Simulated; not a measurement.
Single-point calculation of TiSi$_{2}$

The run: single-point calculation of TiSi$_{2}$ (12 atoms in the cell). Method and program: DFT, r2SCAN, plane waves, PAW, no spin polarisation.

The structure derives from a Materials Project entry. Figures and captions count atoms from 1; the log counts them from 0 in places.

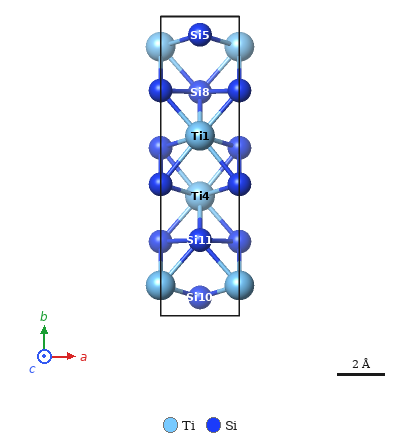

**Figure 1.** The structure (ball-and-stick view of the cell of the calculation, along the c axis; atoms are numbered from 1 in the order of the input).

Input:
```yaml
crystal:
  lattice:
    - [3.3763675979, 0.0, 0.0]
    - [0.0, 12.8143180792, 0.0]
    - [0.0, 0.0, 3.6369739916]
  atoms:
    - { symbol: Ti, position: [0.5, 0.6011681598, 0.75] }
    - { symbol: Ti, position: [0.0, 0.8988318402, 0.25] }
    - { symbol: Ti, position: [0.0, 0.1011681598, 0.75] }
    - { symbol: Ti, position: [0.5, 0.3988318402, 0.25] }
    - { symbol: Si, position: [0.5, 0.9390808754, 0.75] }
    - { symbol: Si, position: [0.0, 0.5609191246, 0.25] }
    - { symbol: Si, position: [0.0, 0.7525327415, 0.75] }
    - { symbol: Si, position: [0.5, 0.7474672585, 0.25] }
    - { symbol: Si, position: [0.0, 0.4390808754, 0.75] }
    - { symbol: Si, position: [0.5, 0.0609191246, 0.25] }
    - { symbol: Si, position: [0.5, 0.2525327415, 0.75] }
    - { symbol: Si, position: [0.0, 0.2474672585, 0.25] }
kpoints:
  mp_grid: { grid: [10, 4, 10] }
hamiltonian:
  xc: r2scan
  pseudopotentials: { kind: paw, source: dft }
scf:
  occupations: { method: gaussian, width: 0.1 }
output:
  forces: true
  eigenvalues: true
  stress: true
```

Run as:
```bash
dft run input.yaml --threads 1 --pin off --max-ram 2560MiB --backend cpu --events-out ev --progress --plain --runs-dir out
```

Output:
```
Engine: dft, x86_64-unknown-linux-gnu
Pseudopotentials: kind: paw
Pseudopotential: Ti, paw, valence charge 12, recommended cutoff 740 eV (normal), Ti.paw
Pseudopotential: Si, paw, valence charge 4, recommended cutoff 580 eV (meta_gga), Si.paw
Functional definition: r2SCAN
  parameter k0 = 0.174
  parameter k1 = 0.065
  parameter a1 = 4.9479
  exchange = r2scan_x(k0 = k0, k1 = k1, a1 = a1)
  correlation = r2scan_c
Crystal: 12 atoms, lattice volume = 157.357 Å³
Basis set: ecut = 740 eV, 7143 PW (Γ), exchange–correlation on 120×480×144 points (64 copies of the dense FFT grid, shifted against one another)
Bands: 52, of which v1, the nominal top of the filled ones, is band 40 counted from 1 (39 counted from 0)
Symmetry: 16 space group operations
Space group: Cmcm (ITA 63), of the structure as read, at distance tolerance 5.4e-5 Å
k-points: 108 of 400
Non-local potential: Ti, projectors of the file, l = 0: 2, l = 1: 2, l = 2: 2, l = 3: 1
Non-local potential: Si, projectors of the file, l = 0: 2, l = 1: 3, l = 2: 1
PAW form: soft (Blöchl's): semilocal exchange-correlation on the pseudo side does not see the compensation charge
PAW frozen core: Ti, regenerated for the run's functional (the file was generated under x = pbe(κ = 0.804, μ = 0.2195149727645171), c = pbe(β = 0.06672455060314922))
PAW frozen core: Si, all of its file regenerated for the run's functional, with its waves, projectors, charges, couplings and local potential (the file was generated under x = pbe(κ = 0.804, μ = 0.2195149727645171), c = pbe(β = 0.06672455060314922))
PAW one-centre angular grid: Ti, 590 points (default); XC on 160 Gauss nodes
PAW one-centre angular grid: Si, 302 points (default); XC on 160 Gauss nodes
Initial density: superposition of atomic densities (chi_scale 0.1, normalization cell, long waves kept (reshape's long-wave potential 0.03 eV rms))
Initial wavefunctions: pseudopotential atomic-orbital guess
Functional: x = r2scan, c = r2scan; τ floored in thin density (d = 2e-4 eV/Å³)
SCF iter   1: F=—  HF=-15145.453086 eV  |F-HF|=—  |Δ(HF+E_count)|=         —  Δρ=9.87e-2  dr2=2.03e1  dr2_τ=2.47e0  ethr=3.10e-3  ⟨swp⟩=9.1  Hψ=27615  notcnv=0
preconditioner: auto → Kerker (q_TF=auto, 2.437 Å⁻¹)  [metal: Δε(μ)=0.009 eV  Ē_g=8.005 eV  σ=0.100 eV  W_gap=0.05  n_scr=36 (ndim 8)  ℏωp=20.5 eV  f_vac=0.000  D(μ)=3.30/eV (n_scr^D=18)]
SCF iter   2: F=—  HF=-15141.288953 eV  |F-HF|=—  |Δ(HF+E_count)|=    4.16e0  Δρ=3.08e-2  dr2=1.55e0  dr2_τ=1.45e0  ethr=3.10e-3  ⟨swp⟩=4.0  Hψ=13393  notcnv=0  defer=534
SCF iter   3: F=—  HF=-15141.310405 eV  |F-HF|=—  |Δ(HF+E_count)|=   2.15e-2  Δρ=1.87e-2  dr2=6.04e-1  dr2_τ=2.59e-2  ethr=1.93e-3  ⟨swp⟩=2.0  Hψ=6037  notcnv=0  defer=534
SCF iter   4: F=—  HF=-15141.314137 eV  |F-HF|=—  |Δ(HF+E_count)|=   3.73e-3  Δρ=3.62e-3  dr2=2.31e-2  dr2_τ=2.66e-3  ethr=7.54e-4  ⟨swp⟩=2.6  Hψ=7795  notcnv=0  defer=534
SCF iter   5: F=—  HF=-15141.316364 eV  |F-HF|=—  |Δ(HF+E_count)|=   2.23e-3  Δρ=1.13e-3  dr2=3.09e-3  dr2_τ=4.85e-4  ethr=2.89e-5  ⟨swp⟩=2.9  Hψ=10787  notcnv=0  defer=527
SCF iter   6: F=—  HF=-15141.316499 eV  |F-HF|=—  |Δ(HF+E_count)|=   1.34e-4  Δρ=3.42e-4  dr2=2.08e-4  dr2_τ=6.07e-5  ethr=3.86e-6  ⟨swp⟩=2.0  Hψ=7687  notcnv=0  defer=527
SCF iter   7: F=—  HF=-15141.316516 eV  |F-HF|=—  |Δ(HF+E_count)|=   1.71e-5  Δρ=1.03e-4  dr2=1.81e-5  dr2_τ=8.22e-7  ethr=2.60e-7  ⟨swp⟩=2.0  Hψ=7659  notcnv=0  defer=527
SCF iter   8: F=—  HF=-15141.316504 eV  |F-HF|=—  |Δ(HF+E_count)|=   1.18e-5  Δρ=9.26e-6  dr2=1.90e-7  dr2_τ=6.19e-8  ethr=2.27e-8  ⟨swp⟩=2.1  Hψ=8191  notcnv=0  defer=527
SCF iter   9: F=-15141.316504 eV  HF=-15141.316504 eV  |F-HF|=1.27e-10  |Δ(HF+E_count)|=   1.04e-7  Δρ=1.79e-6  dr2=5.68e-9  dr2_τ=3.24e-10  ethr=1.25e-10  ⟨swp⟩=16.1  Hψ=30447  notcnv=0
SCF 1 converged in 9 iterations: F = -15141.316504 eV  dr2 = 5.68e-9
  greatest PAW one-centre occupation: 0.932 electrons in one spin orbital (limit 2), on the Ti atom at site 3 (counted from 0), in its partial waves of l = 0
```

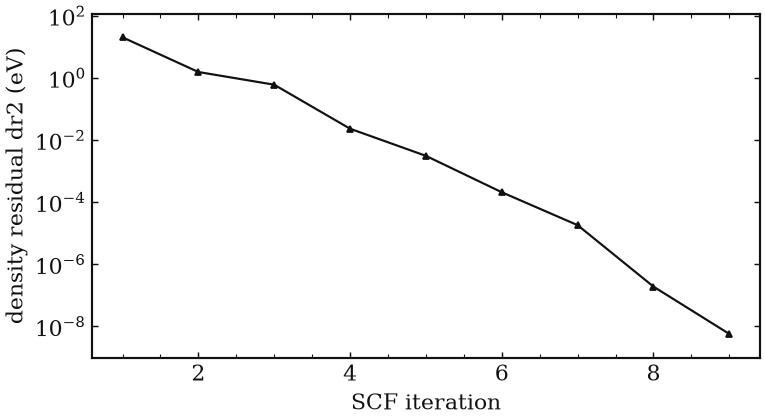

**Figure 2.** Convergence of the self-consistent field: density residual dr2 against the SCF iteration. The residual falls at every step.

```
SCF converged after 9 iterations
Free energy (F): -15141.316504 eV
Harris-Foulkes:  -15141.316504 eV  (|F-HF|=1.27e-10)
Internal energy: -15141.298380 eV  (E = F + TS)
E sigma→0 (E₀):  -15141.307442 eV
Entropy (-TS):   -0.018124 eV (-1.510 meV/atom)
Fermi energy:    14.204296 eV
--- Per-component energies (eV) ---
  E_band       = -414.929847
  E_kinetic    = 2359.479293
  E_local      = -6067.695170  (includes V_loc(G=0)·N_el)
  E_nonlocal   = 1441.502434
  E_hartree    = 1804.465597
  E_xc         = -1154.329546
  E_vxc        = -1439.598008  (∫ρ·V_xc dr)
  E_paw        = -8094.915173  (= ΣΔE_a)
  E_vpaw       = -406.741632  (= ΣTr[D̂ρ^β])
  E_aug_tail   = 0.000005  (compensation charges beyond the density's cutoff)
  E_vtau       = 89.195958  (kinetic-family band-sum trace: ∫τ·v_τ [+ j·A + Jᵃ·Aᵃ] dr)
  E_ewald      = -5428.805429
  E_core_change = -1.000390  (= ΣΔE_core)
  E_smearing   = -0.018124  (= −TS)
  E_closure    = -0.000000  (closes the sum)
  Σ components = -15141.316504   (vs F -15141.316504, Δ=0.00e0)
--- Forces (eV/Å), atoms counted from 1 ---
  atom   1  Ti     0.00000000     0.02012240     0.00000000
  atom   2  Ti     0.00000000    -0.02012240    -0.00000000
  atom   3  Ti     0.00000000     0.02012240     0.00000000
  atom   4  Ti     0.00000000    -0.02012240    -0.00000000
  atom   5  Si     0.00000000     0.15683788     0.00000000
  atom   6  Si     0.00000000    -0.15683788    -0.00000000
  atom   7  Si     0.00000000    -0.01152632    -0.00000000
  atom   8  Si     0.00000000     0.01152632     0.00000000
  atom   9  Si     0.00000000     0.15683788     0.00000000
  atom  10  Si    -0.00000000    -0.15683788    -0.00000000
  atom  11  Si     0.00000000    -0.01152632    -0.00000000
  atom  12  Si     0.00000000     0.01152632     0.00000000
  max |Σ_I F_I| component: 2.95e-17 eV/Å
--- Stress (GPa, compression-positive) ---
       16.273382      -0.000000      -0.000000
       -0.000000      15.065448       0.000000
       -0.000000       0.000000       1.065648
  P = ⅓ Tr σ = 10.8015 GPa (108.015 kbar)
--- Band table (eV; the first three rows and the last of 108) ---
  k-point 0: bands = ["-44.7299", "-44.7296", "-44.7123", "-44.7120", "-20.0887", "-20.0875", "-20.0708", "-20.0598", "-20.0373", "-20.0361", "-19.9780", "-19.9771", "-19.9541", "-19.9532", "-19.9407", "-19.9292", "-0.1820", "0.4452", "1.1967", "2.7899", "4.6388", "7.2922", "8.2149", "9.9914", "10.0264", "10.1492", "10.7063", "10.8304", "10.8420", "11.1840", "11.2414", "11.3472", "11.3617", "12.1450", "12.2841", "12.4146", "12.4734", "12.9397", "14.5160", "14.5672", "14.6276", "14.7246", "14.8994", "15.0068", "15.1368", "15.2808", "15.8904", "16.2188", "16.2747", "16.6474", "16.6559", "17.0143"]
  k-point 1: bands = ["-44.7292", "-44.7288", "-44.7124", "-44.7121", "-20.0952", "-20.0946", "-20.0749", "-20.0692", "-20.0354", "-20.0317", "-19.9769", "-19.9761", "-19.9542", "-19.9533", "-19.9407", "-19.9303", "-0.0600", "0.5585", "1.3175", "2.8890", "4.7366", "7.3049", "8.0436", "8.6831", "9.2276", "9.8729", "9.8958", "11.1301", "11.2576", "11.4104", "11.4341", "11.6593", "11.8823", "12.1856", "12.2466", "12.4003", "12.5187", "13.3559", "14.0682", "14.4523", "14.4621", "14.7838", "14.8846", "15.1376", "15.3015", "15.4224", "15.9672", "16.3094", "16.3577", "16.4628", "16.8296", "17.0180"]
  k-point 2: bands = ["-44.7270", "-44.7268", "-44.7128", "-44.7125", "-20.1123", "-20.1116", "-20.0904", "-20.0900", "-20.0284", "-20.0200", "-19.9739", "-19.9731", "-19.9545", "-19.9538", "-19.9421", "-19.9346", "0.3026", "0.8964", "1.6748", "3.1852", "4.9621", "7.0276", "7.1074", "7.2740", "8.6951", "8.9954", "9.0830", "10.6998", "11.5327", "11.5986", "11.6851", "12.1342", "12.1345", "12.2473", "12.2909", "12.4361", "12.9421", "13.3925", "14.1091", "14.1359", "14.4724", "14.6627", "14.6783", "15.0572", "15.4338", "15.7975", "15.9085", "16.2892", "16.9084", "16.9209", "16.9521", "17.1255"]
  k-point 107: bands = ["-44.7094", "-44.7094", "-44.7094", "-44.7094", "-20.1252", "-20.1252", "-20.1252", "-20.1252", "-20.0807", "-20.0807", "-20.0807", "-20.0807", "-19.9586", "-19.9586", "-19.9586", "-19.9586", "4.6845", "4.6845", "4.6845", "4.6845", "5.9010", "5.9010", "5.9010", "5.9010", "7.2529", "7.2529", "7.2529", "7.2529", "9.4851", "9.4851", "9.4851", "9.4851", "10.9254", "10.9254", "10.9254", "10.9254", "11.4153", "11.4153", "11.4153", "11.4153", "16.0282", "16.0282", "16.0282", "16.0282", "16.7098", "16.7098", "16.7098", "16.7098", "17.2770", "17.2770", "17.2770", "17.2770"]
```

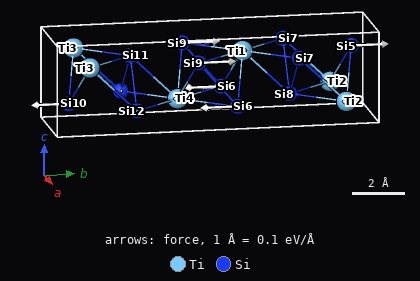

**Figure 3.** Forces on the atoms as white arrows (ball-and-stick view of the cell of the calculation, seen slightly off an axis; atoms are numbered from 1 in the order of the input). The largest act on Si5, Si6, Si9, Si10 (0.16 eV/Å). The geometry is not a stationary point of this energy.

Results in brief:

| quantity | value |
| --- | --- |
| outcome | converged |
| space group (tolerance 0.01 Å) | Cmcm (63) |
| electrons treated | 80 |
| free energy | −15141.3165 eV |
| Fermi energy | 14.204 eV |
| gap on the k-point mesh | none (metallic) |
| pressure | 10.80 GPa |
| largest force (length of the vector) | 0.157 eV/Å |
| hardware | 1 thread of AMD EPYC (Zen 5), 64 GiB of memory available, shared host |
| wall time | 74 s |
| peak memory | 1.8 GiB |

Notes:

Settings chosen away from the usual ones: hamiltonian.xc set to r2scan (from pbesol); hamiltonian.pseudopotentials set to {"kind": "paw", "source": "dft"}; basis.ecutwfc removed.
